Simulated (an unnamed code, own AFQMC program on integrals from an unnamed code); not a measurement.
**AlSiGe (doublet): quantum Monte Carlo beside coupled cluster at angle Ge1–Al2–Si3 = 180.0°, cc-pVDZ**

Aim: compute AlSiGe (doublet) with auxiliary-field quantum Monte Carlo on the same integrals as coupled cluster, and set the energies side by side.

The runs use the unnamed code, Gaussian basis, and an in-house AFQMC program on its integrals; all values are calculated; cc-pVDZ, frozen cores.

To be run: PBE (unrestricted); r2SCAN (unrestricted); PBE0 (unrestricted); B3LYP (unrestricted); wB97M-V (unrestricted); B2PLYP (unrestricted); CCSD(T) on ROHF; CCSDT(Q) on ROHF; Phaseless AFQMC, CISD trial on ROHF; Free-projection AFQMC, CISD trial on ROHF; CCSD(T) on UHF; CCSDT(Q) on UHF; Phaseless AFQMC, CISD trial on UHF; Phaseless AFQMC, single-determinant trial on UHF; Free-projection AFQMC, CISD trial on UHF.

1 further run of the same task is left out (it didn't finish).

## Step 1: What is computed

The geometry derives from a PBE0/def2-TZVP stationary point (not a proven minimum). One angle is set to the value named; bond lengths are kept. No spin-orbit coupling is included. The filled d shell of Ge may be among the frozen orbitals whatever the setting's name suggests; the logs give the count.

3 atoms, charge 0, spin multiplicity 2.

Atoms are counted from 1 here; the program's logs count them from 0.

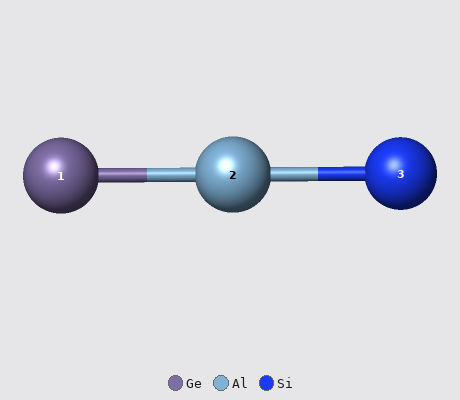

The structure; germanium purple, aluminium light blue, silicon blue; atoms are numbered from 1 in the order of the file.

Coordinates:

```xyz
3
charge 0, multiplicity 2
Ge    0.0000    0.0000    2.3893
Al    0.0000    0.0000   -0.0201
Si    0.0000    0.0000   -2.3692
```

## Step 2: PBE (unrestricted)

Input file in.yaml:

```yaml
crystal:
  periodic: [false, false, false]
  atoms:
    - {symbol: Ge, position_ang: [0.000000, 0.000000, 2.389300]}
    - {symbol: Al, position_ang: [0.000000, 0.000000, -0.020100]}
    - {symbol: Si, position_ang: [0.000000, 0.000000, -2.369200]}
basis:
  gaussian: {orbitals: cc-pVDZ}
magnetization: {spin_polarized: true, initial_magnetization: 1}
hamiltonian: {xc: {name: PBE}}
output: {orbitals: {seedname: orbitals}}
```

Run with:

```console
dft run in.yaml --threads 1 --pin off --events-out ev --progress --plain --max-ram 1843MiB
```

The program printed:

```text
Functional definition: PBE
  name "PBE"
  cite "Perdew, Burke & Ernzerhof, Phys. Rev. Lett. 77, 3865 (1996) doi:10.1103/PhysRevLett.77.3865"
  parent pbe
  parameter kappa = 0.804
  parameter beta = 0.06672455060314922
  exchange = pbe_x(kappa = kappa, mu = beta*pi^2/3)
  correlation = pbe_c(beta = beta)
696 factors; integrals over basis functions are off by at most 7.0e-4 eV
mean field evaluation 1: about -70970.7241 eV, gradient 1.1e1 eV
mean field evaluation 2: about -70926.7036 eV, gradient 5.1e1 eV
mean field evaluation 4: about -70970.4627 eV, gradient 1.2e1 eV
mean field evaluation 8: about -70972.1719 eV, gradient 9.0e-1 eV
mean field evaluation 16: about -70972.2392 eV, gradient 7.1e-5 eV
mean field evaluation 32: about -70971.9532 eV, gradient 4.3e0 eV
mean field evaluation 64: about -70972.1839 eV, gradient 1.7e0 eV
mean field evaluation 96: about -70972.2043 eV, gradient 6.5e-1 eV
mean field evaluation 128: about -70972.0396 eV, gradient 6.5e-1 eV
mean field evaluation 160: about -70972.2266 eV, gradient 1.0e-1 eV
mean field evaluation 192: about -70971.1318 eV, gradient 2.8e0 eV
mean field evaluation 224: about -70972.0886 eV, gradient 2.9e0 eV
mean field evaluation 256: about -70971.9050 eV, gradient 2.1e-3 eV
mean field -70972.23919412 eV, -2608.1816836725 hartree, gradient 9.9e-6 eV, S^2 1.323849; 15 other end points of the search recorded, 0 dependent functions left out
reference -70972.23922487 eV, -2608.1816848025 hartree; 30, 29 occupied and 33, 34 virtual orbitals, 696 factors
Total energy: -70972.23922487 eV, -2608.1816848025 hartree
```

Run time: 39 s. Hardware: 1 thread of Arm Neoverse V1, shared host.

From the report: ⟨S²⟩ of the determinant 1.324 (pure doublet: 0.75). The determinant is far from a pure spin state, so its energy mixes those of several spin states (harmless only where they are near-degenerate, as at dissociation).

## Step 3: r2SCAN (unrestricted)

Changes to in.yaml since step 2:

```diff
@@ -9,3 +9,2 @@
 magnetization: {spin_polarized: true, initial_magnetization: 1}
-hamiltonian: {xc: {name: PBE}}
-output: {orbitals: {seedname: orbitals}}
+hamiltonian: {xc: {name: r2SCAN}}
```

The command is unchanged.

The program printed, shortened:

```text
Functional definition: r2SCAN
  name "r2SCAN"
  cite "Furness, Kaplan, Ning, Perdew & Sun, J. Phys. Chem. Lett. 11, 8208 (2020) doi:10.1021/acs.jpclett.0c02405"
  cite "Furness, Kaplan, Ning, Perdew & Sun, J. Phys. Chem. Lett. 11, 9248 (2020) doi:10.1021/acs.jpclett.0c03077"
  parent r2scan
[...]
696 factors; integrals over basis functions are off by at most 7.0e-4 eV
[...]
mean field -70986.51090878 eV, -2608.7061595125 hartree, gradient 8.6e-6 eV, S^2 2.391957; 17 other end points of the search recorded, 0 dependent functions left out
reference -70986.51092082 eV, -2608.7061599549 hartree; 30, 29 occupied and 33, 34 virtual orbitals, 696 factors
Total energy: -70986.51092082 eV, -2608.7061599549 hartree
```

Wall time 2.5 min (1 thread of Arm Neoverse V1, shared host).

From the report: ⟨S²⟩ of the determinant 2.392 (pure doublet: 0.75). The determinant is far from a pure spin state, so its energy mixes those of several spin states (harmless only where they are near-degenerate, as at dissociation).

## Step 4: PBE0 (unrestricted)

Changes to in.yaml since step 3:

```diff
@@ -9,2 +9,3 @@
 magnetization: {spin_polarized: true, initial_magnetization: 1}
-hamiltonian: {xc: {name: r2SCAN}}
+hamiltonian: {xc: {name: PBE0}}
+output: {orbitals: {seedname: orbitals}}
```

Same command.

The program printed, shortened:

```text
Functional definition: PBE0
  name "PBE0"
  cite "Adamo & Barone, J. Chem. Phys. 110, 6158 (1999) doi:10.1063/1.478522"
  cite "Perdew, Burke & Ernzerhof, Phys. Rev. Lett. 77, 3865 (1996) doi:10.1103/PhysRevLett.77.3865"
  parent pbe
[...]
696 factors; integrals over basis functions are off by at most 7.0e-4 eV
[...]
mean field -70974.75384462 eV, -2608.2740953739 hartree, gradient 5.0e-6 eV, S^2 2.460627; 19 other end points of the search recorded, 0 dependent functions left out
reference -70974.75386836 eV, -2608.2740962462 hartree; 30, 29 occupied and 33, 34 virtual orbitals, 696 factors
Total energy: -70974.75386836 eV, -2608.2740962462 hartree
```

Wall time 51 s (1 thread of Arm Neoverse V1, shared host).

From the report: ⟨S²⟩ of the determinant 2.461 (pure doublet: 0.75). The determinant is far from a pure spin state, so its energy mixes those of several spin states (harmless only where they are near-degenerate, as at dissociation).

## Step 5: B3LYP (unrestricted)

Changes to in.yaml since step 4:

```diff
@@ -9,3 +9,2 @@
 magnetization: {spin_polarized: true, initial_magnetization: 1}
-hamiltonian: {xc: {name: PBE0}}
-output: {orbitals: {seedname: orbitals}}
+hamiltonian: {xc: {name: B3LYP}}
```

Launched as before.

The program printed, shortened:

```text
Functional definition: B3LYP
  name "B3LYP"
  cite "Stephens, Devlin, Chabalowski & Frisch, J. Phys. Chem. 98, 11623 (1994) doi:10.1021/j100096a001"
  cite "Becke, Phys. Rev. A 38, 3098 (1988) doi:10.1103/PhysRevA.38.3098"
  cite "Lee, Yang & Parr, Phys. Rev. B 37, 785 (1988) doi:10.1103/PhysRevB.37.785"
  cite "Vosko, Wilk & Nusair, Can. J. Phys. 58, 1200 (1980) doi:10.1139/p80-159"
[...]
696 factors; integrals over basis functions are off by at most 7.0e-4 eV
[...]
mean field -70990.51018281 eV, -2608.8531301220 hartree, gradient 2.0e-6 eV, S^2 1.485994; 20 other end points of the search recorded, 0 dependent functions left out
reference -70990.51038742 eV, -2608.8531376415 hartree; 30, 29 occupied and 33, 34 virtual orbitals, 696 factors
Total energy: -70990.51038742 eV, -2608.8531376415 hartree
```

Wall time 52 s (1 thread of Arm Neoverse V1, shared host).

From the report: ⟨S²⟩ of the determinant 1.486 (pure doublet: 0.75). The determinant is far from a pure spin state, so its energy mixes those of several spin states (harmless only where they are near-degenerate, as at dissociation).

## Step 6: wB97M-V (unrestricted)

Changes to in.yaml since step 5:

```diff
@@ -9,2 +9,3 @@
 magnetization: {spin_polarized: true, initial_magnetization: 1}
-hamiltonian: {xc: {name: B3LYP}}
+hamiltonian: {xc: {name: wB97M-V}}
+output: {orbitals: {seedname: orbitals}}
```

Same command.

The program printed, shortened:

```text
Functional definition: wB97M-V
  name "wB97M-V"
  cite "Mardirossian & Head-Gordon, J. Chem. Phys. 144, 214110 (2016) doi:10.1063/1.4952647"
  cite "Becke, J. Chem. Phys. 107, 8554 (1997) doi:10.1063/1.475007"
  cite "Vydrov & Van Voorhis, J. Chem. Phys. 133, 244103 (2010) doi:10.1063/1.3521275"
  # Of w^i u^j: cxij and so on, Table III.
[...]
  gx(w, u) = 1 - cx + cx01*u + cx10*w
  gss(w, u) = css00 + css04*u^4 + css10*w + css20*w^2 + css43*w^4*u^3
  gos(w, u) = cos00 + cos10*w + (cos20 + cos21*u)*w^2 + (cos60 + cos61*u)*w^6
[...]
      + integral(e_c_pw_mod_opposite_spin*gos(b97_w_opposite, b97_u_opposite)) + vv10(b, c)
696 factors; integrals over basis functions are off by at most 7.0e-4 eV
208 factors; integrals over basis functions are off by at most 1.3e-5 eV
[...]
mean field -70984.07662194 eV, -2608.6167011210 hartree, gradient 8.1e-6 eV, S^2 1.614894; 11 other end points of the search recorded, 0 dependent functions left out
reference -70984.07665573 eV, -2608.6167023629 hartree; 30, 29 occupied and 33, 34 virtual orbitals, 696 factors
Total energy: -70984.07665573 eV, -2608.6167023629 hartree
```

It took 2.3 min on 1 thread of Arm Neoverse V1, shared host; peak memory 0.33 GiB.

From the report: ⟨S²⟩ of the determinant 1.615 (pure doublet: 0.75). The determinant is far from a pure spin state, so its energy mixes those of several spin states (harmless only where they are near-degenerate, as at dissociation).

## Step 7: B2PLYP (unrestricted)

Changes to in.yaml since step 6:

```diff
@@ -9,3 +9,3 @@
 magnetization: {spin_polarized: true, initial_magnetization: 1}
-hamiltonian: {xc: {name: wB97M-V}}
-output: {orbitals: {seedname: orbitals}}
+hamiltonian: {xc: {name: B2PLYP}}
+correlation: {electrons: outside_noble_gas}
```

The command is unchanged.

The program printed, shortened:

```text
Functional definition: B2PLYP
  name "B2PLYP"
  cite "Grimme, J. Chem. Phys. 124, 034108 (2006) doi:10.1063/1.2148954"
  cite "Becke, Phys. Rev. A 38, 3098 (1988) doi:10.1103/PhysRevA.38.3098"
  cite "Lee, Yang & Parr, Phys. Rev. B 37, 785 (1988) doi:10.1103/PhysRevB.37.785"
[...]
696 factors; integrals over basis functions are off by at most 7.0e-4 eV
[...]
mean field -70968.46900038 eV, -2608.0431316081 hartree, gradient 2.3e-6 eV, S^2 1.826220; 18 other end points of the search recorded, 0 dependent functions left out
24 core orbitals not correlated: weight in the atoms' cores, before any rotation towards them, 1.000 or more for the frozen orbitals, at most 0.000 for the correlated occupied ones
reference -70968.46912887 eV, -2608.0431363298 hartree; 6, 5 occupied and 33, 34 virtual orbitals, 696 factors
second order -6.06803163 eV of doubles, -0.00000000 eV of singles
Total energy: -70970.10749741 eV, -2608.1033452632 hartree
```

Wall time 70 s (1 thread of Arm Neoverse V1, shared host).

From the report: ⟨S²⟩ of the determinant 1.826 (pure doublet: 0.75). The determinant is far from a pure spin state, so its energy mixes those of several spin states (harmless only where they are near-degenerate, as at dissociation).

## Step 8: CCSD(T) on ROHF

Changes to in.yaml since step 7:

```diff
@@ -8,4 +8,3 @@
   gaussian: {orbitals: cc-pVDZ}
-magnetization: {spin_polarized: true, initial_magnetization: 1}
-hamiltonian: {xc: {name: B2PLYP}}
-correlation: {electrons: outside_noble_gas}
+magnetization: {spin_polarized: false, initial_magnetization: 1}
+correlation: {method: ccsd_t, electrons: outside_noble_gas, hamiltonian_folder: ham}
```

The command is unchanged.

The program printed, shortened:

```text
Functional definition: HF
  name "HF"
  cite "Fock, Z. Phys. 61, 126 (1930) doi:10.1007/BF01340294"
  parent pbe
[...]
696 factors; integrals over basis functions are off by at most 7.0e-4 eV
[...]
mean field -70914.16370938 eV, -2606.0474489732 hartree, gradient 4.2e-6 eV, S^2 0.750000; 25 other end points of the search recorded, 0 dependent functions left out
[...]
determinant -70914.16370938 eV, -2606.0474489732 hartree, with singles and doubles -70920.51531982 eV, -2606.2808663516 hartree
determinant -70914.14842530 eV, -2606.0468872935 hartree, with singles and doubles -70920.53473853 eV, -2606.2815799759 hartree
determinant -70913.70700377 eV, -2606.0306653517 hartree, with singles and doubles -70919.85742182 eV, -2606.2566890460 hartree
determinant -70913.65564295 eV, -2606.0287778763 hartree, with singles and doubles -70919.84897426 eV, -2606.2563786038 hartree
[...]
determinant -70912.06431039 eV, -2605.9702974833 hartree, with singles and doubles -70919.74592989 eV, -2606.2525917931 hartree
determinant -70912.06431039 eV, -2605.9702974833 hartree, with singles and doubles -70920.53609673 eV, -2606.2816298887 hartree
[...]
unrestricted determinant -70915.54722371 eV, -2606.0982921871 hartree, S^2 2.7750
24 core orbitals not correlated: weight in the atoms' cores, before any rotation towards them, 1.000 or more for the frozen orbitals, at most 0.000 for the correlated occupied ones
reference -70913.58344917 eV, -2606.0261248037 hartree; 6, 5 occupied and 33, 34 virtual orbitals, 696 factors
second order -6.16686049 eV of doubles, -0.02237355 eV of singles
cycle   1  -6.32702691 eV  change   -6.4e-1 eV  update   1.4e-1
[...]
cycle  34  -6.91824753 eV  change    8.1e-6 eV  update   2.4e-6
perturbative correction -0.67944679 eV, -0.0249692089 hartree
WARN: these amplitudes may be one of several solutions (largest doubles amplitude 0.25, level shift 1.13 eV)
Total energy: -70921.18114348 eV, -2606.3053349199 hartree
```

It took 59 s on 1 thread of Arm Neoverse V1, shared host.

From the report: correlation -7.5977 eV; T1 0.065; largest double amplitude 0.25. The report flags that the cluster equations may have other roots.

This run also writes the integrals to the folder ham.

## Step 9: CCSDT(Q) on ROHF

Changes to in.yaml since step 8:

```diff
@@ -9,2 +9,2 @@
 magnetization: {spin_polarized: false, initial_magnetization: 1}
-correlation: {method: ccsd_t, electrons: outside_noble_gas, hamiltonian_folder: ham}
+correlation: {method: ccsdt_q, electrons: outside_noble_gas}
```

Same command.

The program printed, shortened:

```text
Functional definition: HF
  name "HF"
  cite "Fock, Z. Phys. 61, 126 (1930) doi:10.1007/BF01340294"
  parent pbe
[...]
1191 factors; integrals over basis functions are off by at most 1.2e-7 eV
[...]
mean field -70914.16373549 eV, -2606.0474499327 hartree, gradient 6.4e-6 eV, S^2 0.750000; 25 other end points of the search recorded, 0 dependent functions left out
[...]
determinant -70914.16373549 eV, -2606.0474499327 hartree, with singles and doubles -70920.51536362 eV, -2606.2808679612 hartree
determinant -70914.14845294 eV, -2606.0468883094 hartree, with singles and doubles -70920.53477905 eV, -2606.2815814649 hartree
determinant -70913.70702402 eV, -2606.0306660955 hartree, with singles and doubles -70919.85746088 eV, -2606.2566904815 hartree
determinant -70913.65566566 eV, -2606.0287787109 hartree, with singles and doubles -70919.84901232 eV, -2606.2563800024 hartree
[...]
determinant -70912.06435028 eV, -2605.9702989493 hartree, with singles and doubles -70919.74596832 eV, -2606.2525932056 hartree
determinant -70912.06435028 eV, -2605.9702989493 hartree, with singles and doubles -70920.53613325 eV, -2606.2816312312 hartree
unrestricted determinant -70915.54726048 eV, -2606.0982935383 hartree, S^2 2.7750
24 core orbitals not correlated: weight in the atoms' cores, before any rotation towards them, 1.000 or more for the frozen orbitals, at most 0.000 for the correlated occupied ones
reference -70913.58348317 eV, -2606.0261260531 hartree; 6, 5 occupied and 33, 34 virtual orbitals, 1191 factors
second order -6.16687849 eV of doubles, -0.02237363 eV of singles
cycle   1  -6.32703683 eV  change   -6.4e-1 eV  update   1.7e-1
[...]
cycle  40  -7.63380181 eV  change    7.2e-8 eV  update   8.0e-7
perturbative correction -0.14889049 eV, -0.0054716246 hartree
WARN: these amplitudes may be one of several solutions (largest doubles amplitude 0.36, level shift 1.13 eV)
Total energy: -70921.36617547 eV, -2606.3121347200 hartree
```

Wall time 2.3 min (1 thread of Arm Neoverse V1, shared host); peak memory 0.54 GiB.

From the report: correlation -7.7827 eV; T1 0.050; largest double amplitude 0.36. The report flags that the cluster equations may have other roots.

## Step 10: Phaseless AFQMC, CISD trial on ROHF

It reads the integrals that the CCSD(T) run on this determinant wrote.

Run with:

```console
afqmc ham --method phaseless --trial cisd --walkers 60 --populations 1 --least-time 40 --time-step 0.005 --steps-per-block 50 --equilibration-blocks 28 --max-blocks 300 --target-error 0.0004 --factor-cut 1e-05 --start spin_pure --seed 7095 --release-times 0.24,0.51,0.99,1.62,2.4 --release-step 0.03 --release-every 4 --taylor-order 6
```

The program printed:

```text
orbitals 39  electrons 6 5  factors 293 of 696
reference energy -2606.02612480 Eh
CCSD correlation -0.25424030 Eh in 32 cycles, weight of the determinant in the CISD state 0.7008
energy of the start -2606.280364 Eh
 block  time / (1/Eh)  mean weight  energy / Eh
     1     0.250  1.0004  -2606.274409
     2     0.500  0.9987  -2606.274291
     3     0.750  1.0007  -2606.276681
     4     1.000  1.0013  -2606.283564
     5     1.250  0.9990  -2606.289237
     6     1.500  0.9997  -2606.293446
     7     1.750  1.0003  -2606.302924
     8     2.000  0.9991  -2606.299560
     9     2.250  1.0009  -2606.302510
    10     2.500  1.0001  -2606.300614
    17     4.250  1.0004  -2606.298048
    25     6.250  1.0001  -2606.297168
    33     8.250  1.0007  -2606.307868
    41    10.250  0.9989  -2606.320811
    49    12.250  1.0015  -2606.300116
    57    14.250  0.9998  -2606.304078
    65    16.250  0.9996  -2606.298473
    73    18.250  1.0008  -2606.301355
    81    20.250  0.9998  -2606.303219
    89    22.250  1.0004  -2606.300714
    97    24.250  1.0003  -2606.308798
   105    26.250  0.9998  -2606.309635
   113    28.250  0.9996  -2606.301868
   121    30.250  1.0005  -2606.292052
   129    32.250  1.0007  -2606.304084
   137    34.250  1.0002  -2606.311603
   145    36.250  1.0004  -2606.307139
   153    38.250  1.0015  -2606.302384
   161    40.250  1.0007  -2606.300073
   169    42.250  0.9996  -2606.295303
   177    44.250  1.0006  -2606.323892
   185    46.250  0.9989  -2606.308249
   193    48.250  0.9992  -2606.309655
   201    50.250  1.0000  -2606.306817
   209    52.250  0.9993  -2606.317420
   217    54.250  0.9996  -2606.293639
   225    56.250  0.9994  -2606.291819
   233    58.250  0.9994  -2606.318282
   241    60.250  1.0011  -2606.310939
   249    62.250  0.9996  -2606.311009
   257    64.250  1.0010  -2606.299137
   265    66.250  0.9973  -2606.298735
   273    68.250  0.9998  -2606.304826
   281    70.250  1.0016  -2606.292769
   289    72.250  0.9975  -2606.297822
   297    74.250  1.0009  -2606.286171
   305    76.250  1.0000  -2606.306012
   313    78.250  0.9993  -2606.309767
   321    80.250  0.9995  -2606.306209
blocks merged  error / Eh  count
     1  0.000582  300
     2  0.000747  150
     4  0.000905  75
     8  0.001126  37
    16  0.001181  18
    32  0.001261  9
released: time / (1/Eh)  energy / Eh  error  mean overlap
  0.24  -2606.306175  0.001181  0.9933
  0.51  -2606.306965  0.001133  0.9877
  0.99  -2606.308010  0.001385  0.9758
  1.62  -2606.309201  0.001412  0.9829
  2.40  -2606.311883  0.001868  0.9793
energy -2606.305678 +/- 0.001181 Eh
```

Energy -70921.1905 ± 0.0321 eV. Caveats: constraint bias not in the error; error above the target; other roots.

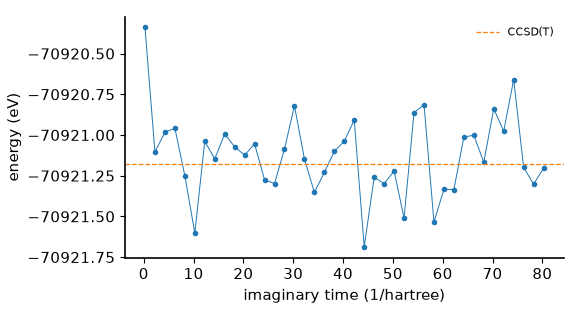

Block energies along the walk.

## Step 11: Free-projection AFQMC, CISD trial on ROHF

It reads the integrals that the CCSD(T) run on this determinant wrote.

Run with:

```console
afqmc ham --method free --trial cisd --walkers 60 --time-step 0.03 --max-blocks 80 --target-error 0.0004 --factor-cut 1e-05 --seed 9643 --times 0,0.21,0.42,0.81,1.2,1.8,2.4,3 --taylor-order 8
```

The program printed:

```text
orbitals 39  electrons 6 5  factors 293 of 696
reference energy -2606.02612480 Eh
CCSD correlation -0.25424030 Eh in 32 cycles, weight of the determinant in the CISD state 0.7008
repeat  energy at the last time / Eh  error
    10  -2606.308320  0.002863
    20  -2606.308036  0.001930
    30  -2606.306822  0.001507
    40  -2606.307207  0.001408
    50  -2606.306568  0.001368
    60  -2606.307072  0.001383
    70  -2606.307057  0.001249
    80  -2606.307218  0.001118
time / (1/Eh)  energy / Eh  error  mean overlap
  0.00  -2606.280211  0.000349  1.4257
  0.21  -2606.286341  0.000423  1.4174
  0.42  -2606.290419  0.000503  1.4234
  0.81  -2606.296027  0.000642  1.4321
  1.20  -2606.299092  0.000711  1.4520
  1.80  -2606.302583  0.000763  1.4745
  2.40  -2606.305025  0.000822  1.5072
  3.00  -2606.307218  0.001118  1.5247
energy -2606.307218 +/- 0.001118 Eh
```

Energy -70921.2324 ± 0.0304 eV. The run doesn't count as converged. Caveats: remainder of the start not in the error; start not forgotten; error above the target; other roots.

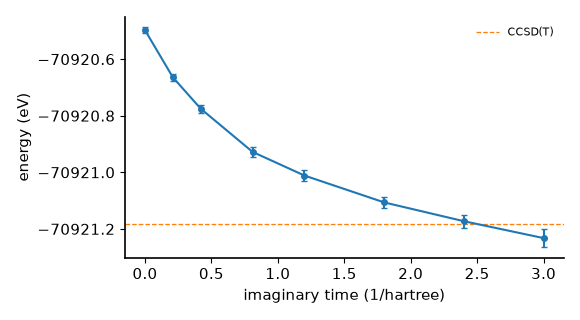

Energy against projection time, with error bars.

(Part 1 of 2 ends here.)
